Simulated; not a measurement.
# Run report: SrCl2, single-point calculation

The run: single-point calculation of SrCl2 (Fm-3m, 3 atoms in the cell). Method and program: independent-particle optics of PBE bands, plane waves, PAW, no spin polarisation.

The structure derives from an entry of the Crystallography Open Database. The geometry comes from this level: r2SCAN. It belongs to a series of runs on one base structure; here: scissors to the HSE06 direct gap. Figures and captions count atoms from 1; the log counts them from 0 in places.

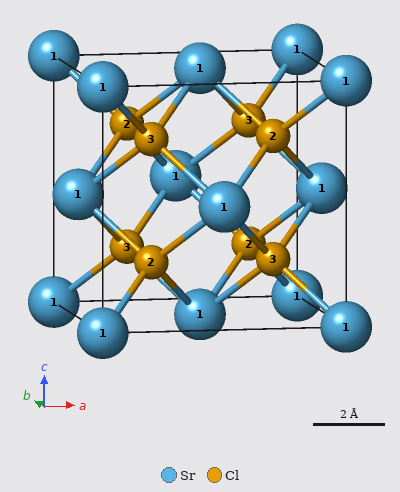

*The input geometry (ball-and-stick view of the cell 4 times as large as that of the calculation, set on its symmetry axes, seen slightly off an axis; atoms are numbered from 1 in the order of the input). An atom can appear more than once, as a periodic image.*

**Key numbers**

| quantity | value |
| --- | --- |
| outcome | converged |
| space group (tolerance 0.01 Å) | Fm-3m (225) |
| electrons treated | 24 |
| free energy | −5710.7284 eV |
| Fermi energy | 3.023 eV |
| gap on the k-point mesh | 5.31 eV |
| hardware | 4 threads of Arm Neoverse V2, 24 GiB of memory available, shared host |
| wall time | 5.7 s (CPU time 21 s) |
| peak memory | 0.63 GiB |

**Input file**
```yaml
crystal:
  lattice:
    - [0.0, 3.4976509443, 3.4976509443]
    - [3.4976509443, 0.0, 3.4976509443]
    - [3.4976509443, 3.4976509443, 0.0]
  atoms:
    - { symbol: Sr, position: [0.0, 0.0, 0.0] }
    - { symbol: Cl, position: [0.25, 0.25, 0.25] }
    - { symbol: Cl, position: [0.75, 0.75, 0.75] }
kpoints:
  mp_grid: { grid: [6, 6, 6] }
hamiltonian:
  xc: pbe
scf:
  occupations: { method: fixed }
output:
  optics:
    e_range: [0, 21]
    de: 0.05
    sigma: 0.1
    bands: { spectra_wanted_up_to: 21 }
    scissors: 1.317
```

Launched with:
```bash
dft run input.yaml --threads 4 --pin off --max-ram 3686MiB --backend cpu --events-out ev --progress --plain --runs-dir out
```

**What the program printed**
```
Engine: dft, aarch64-unknown-linux-gnu
Pseudopotentials: kind: paw
Pseudopotential: Sr, paw, valence charge 10, recommended cutoff 420 eV (normal), Sr.paw
Pseudopotential: Cl, paw, valence charge 7, recommended cutoff 420 eV (normal), Cl.paw
Functional definition: PBE
  parameter kappa = 0.804
  parameter beta = 0.06672455060314922
  exchange = pbe_x(kappa = kappa, mu = beta*pi^2/3)
  correlation = pbe_c(beta = beta)
Crystal: 3 atoms, lattice volume = 85.577 Å³
Basis set: ecut = 420 eV, 1687 PW (Γ)
Bands: 16, of which v1, the nominal top of the filled ones, is band 12 counted from 1 (11 counted from 0)
Symmetry: 48 space group operations
Space group: Fm-3m (ITA 225), of the structure as read, at distance tolerance 4.4e-5 Å
k-points: 16 of 216
Non-local potential: Sr, projectors of the file, l = 0: 3, l = 1: 2, l = 2: 2
Non-local potential: Cl, projectors of the file, l = 0: 2, l = 1: 2, l = 2: 2
PAW form: soft (Blöchl's): semilocal exchange-correlation on the pseudo side does not see the compensation charge
PAW one-centre angular grid: Sr, 110 points (default); XC on 64 Gauss nodes
PAW one-centre angular grid: Cl, 110 points (default); XC on 64 Gauss nodes
Initial density: superposition of atomic densities (neutral atoms: chi_scale 0, normalization atom), corrected by the library's trained network
Initial wavefunctions: pseudopotential atomic-orbital guess
Functional: x = pbe(κ = 0.804, μ = 0.2195149727645171), c = pbe(β = 0.06672455060314922)
SCF iter   1: F=—  HF=-5710.727294 eV  |F-HF|=—  |Δ(HF+E_count)|=         —  Δρ=3.66e-4  dr2=8.14e-5  ethr=1.77e-3  ⟨swp⟩=6.6  Hψ=1542  notcnv=0  defer=24
preconditioner: auto → none  [insulator: Δε(μ)=5.311 eV  Ē_g=14.060 eV  n_scr=14 (ndim 8)  ℏωp=18.8 eV  f_vac=0.093  ε∞_Penn≈2.8]
SCF iter   2: F=—  HF=-5710.728334 eV  |F-HF|=—  |Δ(HF+E_count)|=   1.04e-3  Δρ=2.08e-4  dr2=2.39e-5  ethr=3.39e-7  ⟨swp⟩=3.1  Hψ=786  notcnv=0  defer=30
SCF iter   3: F=—  HF=-5710.728351 eV  |F-HF|=—  |Δ(HF+E_count)|=   1.70e-5  Δρ=1.13e-4  dr2=4.02e-6  ethr=9.95e-8  ⟨swp⟩=2.0  Hψ=366  notcnv=0  defer=28
SCF iter   4: F=—  HF=-5710.728391 eV  |F-HF|=—  |Δ(HF+E_count)|=   3.98e-5  Δρ=2.94e-5  dr2=8.28e-7  ethr=1.67e-8  ⟨swp⟩=2.0  Hψ=448  notcnv=0  defer=24
SCF iter   5: F=—  HF=-5710.728392 eV  |F-HF|=—  |Δ(HF+E_count)|=   5.59e-7  Δρ=1.38e-5  dr2=1.73e-7  ethr=3.45e-9  ⟨swp⟩=2.9  Hψ=406  notcnv=0  defer=7
SCF iter   6: F=—  HF=-5710.728392 eV  |F-HF|=—  |Δ(HF+E_count)|=   7.58e-9  Δρ=5.70e-6  dr2=2.78e-8  ethr=7.20e-10  ⟨swp⟩=2.4  Hψ=364  notcnv=0  defer=7
SCF iter   7: F=—  HF=-5710.728392 eV  |F-HF|=—  |Δ(HF+E_count)|=  2.00e-10  Δρ=5.27e-7  dr2=2.42e-10  ethr=1.16e-10  ⟨swp⟩=2.0  Hψ=373  notcnv=0  defer=7
SCF iter   8: F=—  HF=-5710.728392 eV  |F-HF|=—  |Δ(HF+E_count)|=  7.37e-11  Δρ=1.75e-7  dr2=2.30e-11  ethr=1.01e-12  ⟨swp⟩=2.5  Hψ=435  notcnv=0  defer=7
SCF iter   9: F=-5710.728392 eV  HF=-5710.728392 eV  |F-HF|=3.64e-12  |Δ(HF+E_count)|=  4.55e-12  Δρ=5.48e-8  dr2=2.62e-12  ethr=1.00e-12  ⟨swp⟩=6.3  Hψ=1122  notcnv=0
SCF 1 converged in 9 iterations: F = -5710.728392 eV  dr2 = 2.62e-12
  greatest PAW one-centre occupation: 0.986 electrons in one spin orbital (limit 2), on the Sr atom at site 0 (counted from 0), in its partial waves of l = 0
NSCF: frozen V_eff on 16 k-points
Optics k sum: 0 of 16 k-points
Optics k sum: 1 of 16 k-points
Optics k sum: 2 of 16 k-points
Optics k sum: 3 of 16 k-points
Optics k sum: 4 of 16 k-points
Optics k sum: 5 of 16 k-points
Optics k sum: 6 of 16 k-points
Optics k sum: 7 of 16 k-points
Optics k sum: 8 of 16 k-points
Optics k sum: 9 of 16 k-points
Optics k sum: 10 of 16 k-points
Optics k sum: 11 of 16 k-points
Optics k sum: 12 of 16 k-points
Optics k sum: 13 of 16 k-points
Optics k sum: 14 of 16 k-points
Optics k sum: 15 of 16 k-points
Optics k sum: 16 of 16 k-points
Optics k sum: 0 of 16 k-points
Optics k sum: 1 of 16 k-points
Optics k sum: 2 of 16 k-points
Optics k sum: 3 of 16 k-points
Optics k sum: 4 of 16 k-points
Optics k sum: 5 of 16 k-points
Optics k sum: 6 of 16 k-points
Optics k sum: 7 of 16 k-points
Optics k sum: 8 of 16 k-points
Optics k sum: 9 of 16 k-points
Optics k sum: 10 of 16 k-points
Optics k sum: 11 of 16 k-points
Optics k sum: 12 of 16 k-points
Optics k sum: 13 of 16 k-points
Optics k sum: 14 of 16 k-points
Optics k sum: 15 of 16 k-points
Optics k sum: 16 of 16 k-points
NSCF: frozen V_eff on 1 k-points
NSCF: frozen V_eff on 1 k-points
output.optics: what the bands over the 50 summed would add to eps1, eps2 and the energy-loss function is held between a lower and an upper bound (5 Lanczos steps). eps1, eps2 and their loss function (loss_summed_bands) are given on every row as the summed bands alone make them. Along an axis, on a row where the two bounds hold the loss function to about 1 % of the greater of itself and 0.5 % of |1/eps|, its cell (loss_completed) is given, with the completed eps1 and eps2 that it is formed of (a cell that is left empty reads nan in the table and null in the record). The two bounds hold it so along every axis on all 421 rows up to 21.000 eV. The run works to bound the rows up to 21.000 eV and no higher ones: a peak of the loss function over that energy may be left empty with no warning. To have the run work for it, set output.optics.bands.spectra_wanted_up_to to a higher energy. perfect_screening_sum, loss_f_sum_n_eff and, beside carriers, perfect_screening_limit are those of loss_summed_bands: over the bounded function the two sums would run over rows that are not all bounded, and lack what the bands left out lay past the top of the energy grid. Bounded is said of the bands left out alone, which are those that the basis at basis.ecutwfc holds: it says nothing of that cutoff, of the k-point mesh, of what the sum inside its cells errs by (eps2_relative_error), of the factors of all_electron_strengths, nor of how far the SCF is converged. The bands left out are taken at the k-points, and what their mean over the points' cells stands off that by is in neither bound: the run's estimate of it, which the test of a row counts in, is 0.01 % of |eps| at the most among the values given; where the mean stood off by over 0.5 % the points' spread read 0.1 to 3 times that
SCF converged after 9 iterations
Free energy (F): -5710.728392 eV
Harris-Foulkes:  -5710.728392 eV  (|F-HF|=3.64e-12)
Internal energy: -5710.728392 eV  (E = F + TS)
E sigma→0 (E₀):  -5710.728392 eV
Fermi energy:    3.023297 eV
--- Per-component energies (eV) ---
  E_band       = -148.733230
  E_kinetic    = 568.358863
  E_local      = -1186.899882  (includes V_loc(G=0)·N_el)
  E_nonlocal   = 258.790419
  E_hartree    = 326.723920
  E_xc         = -388.980797
  E_vxc        = -407.890695  (∫ρ·V_xc dr)
  E_paw        = -4013.353955  (= ΣΔE_a)
  E_vpaw       = -34.539990  (= ΣTr[D̂ρ^β])
  E_aug_tail   = 0.000179  (compensation charges beyond the density's cutoff)
  E_ewald      = -1275.367140
  E_smearing   = -0.000000  (= −TS)
  E_closure    = 0.000000  (closes the sum)
  Σ components = -5710.728392   (vs F -5710.728392, Δ=0.00e0)
--- Band table (eV; the first three rows and the last of 16) ---
  k-point 0: bands = ["-29.8258", "-11.8177", "-11.8177", "-11.8177", "-10.2513", "-9.4193", "0.9329", "0.9329", "0.9329", "2.6922", "2.6922", "2.6922", "8.3354", "9.1287", "9.1287", "11.9825"]
  k-point 1: bands = ["-29.8251", "-11.9031", "-11.8211", "-11.8211", "-10.1046", "-9.4746", "1.0327", "1.0327", "1.1138", "2.3860", "2.5461", "2.5461", "8.9235", "9.3326", "9.3326", "11.0092"]
  k-point 2: bands = ["-29.8235", "-12.0388", "-11.8278", "-11.8278", "-9.8933", "-9.5291", "1.2852", "1.2852", "1.4576", "1.8742", "2.2210", "2.2210", "9.6502", "9.6502", "9.8390", "10.9905"]
  k-point 15: bands = ["-29.8218", "-12.0851", "-11.9330", "-11.8500", "-9.6566", "-9.5551", "0.4784", "0.9543", "1.4869", "2.2086", "2.6917", "2.9544", "8.9917", "10.1165", "10.2771", "10.4334"]
```

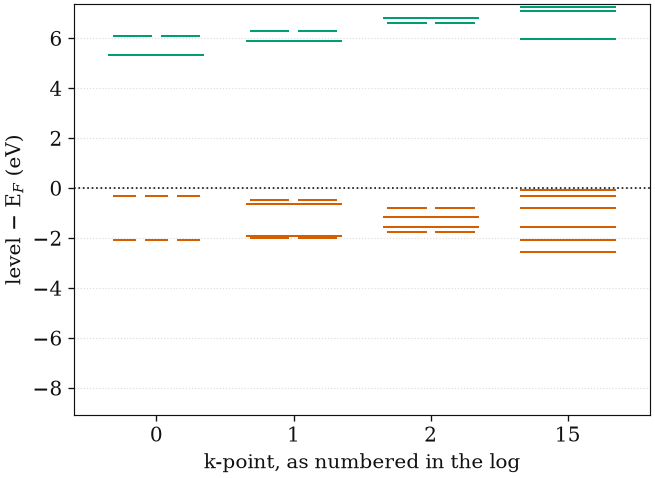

*Kohn–Sham levels near the Fermi level (dotted) at the few k-points that the log prints; levels within 0.02 eV of each other stand side by side.*

Among these points the highest filled and lowest empty levels are 5.38 eV apart; the gap on the full mesh, 5.31 eV, has an edge at a point that isn't printed.
